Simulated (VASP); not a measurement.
# The band structure of HCl, by element

HCl in the orthorhombic space group Imm2, a = 4.251 Å, b = 5.748 Å and c = 4.344 Å. Calculated in VASP with the PBEsol functional and spin–orbit coupling (10 × 10 × 10 k-points). The size of the dots shows how much of each state lies on each element, as shares of the weight projected on atoms.

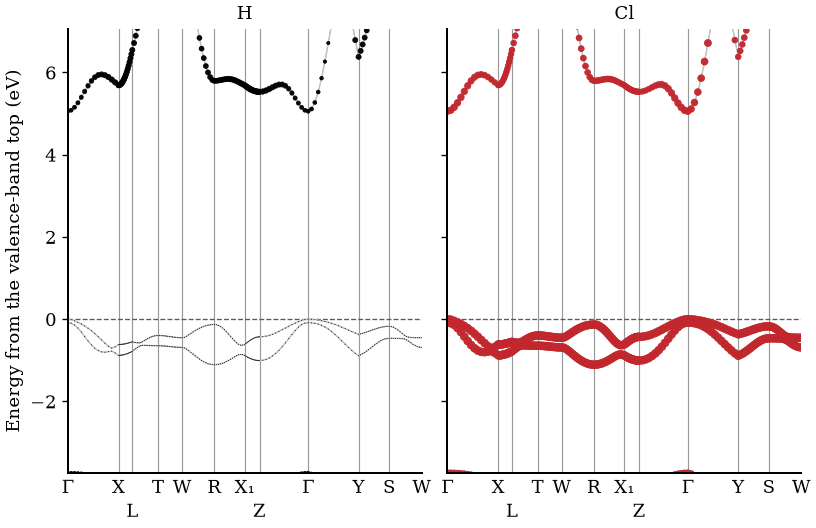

At the valence-band top, at Γ, nearly all of the weight lies on Cl. At the conduction-band bottom, at Γ, 72 % of the weight lies on Cl and 28 % on H. Both band edges lie at Γ on this path. The gap is 5.06 eV and direct on this path, to within 0.01 eV. PBEsol as a rule gives too small a gap, so the measured one is probably larger. The structure is taken as given: this run doesn't tell whether it is the form that the compound takes at room conditions.

Cost of the run (VASP, SCF and bands, PBEsol, spin-orbit, HCl, 2 atoms, k-mesh 10×10×10, cutoff 400 eV): 2.1 min of wall time on 4 MPI ranks of AMD EPYC 7R43 (Zen 3), shared host.
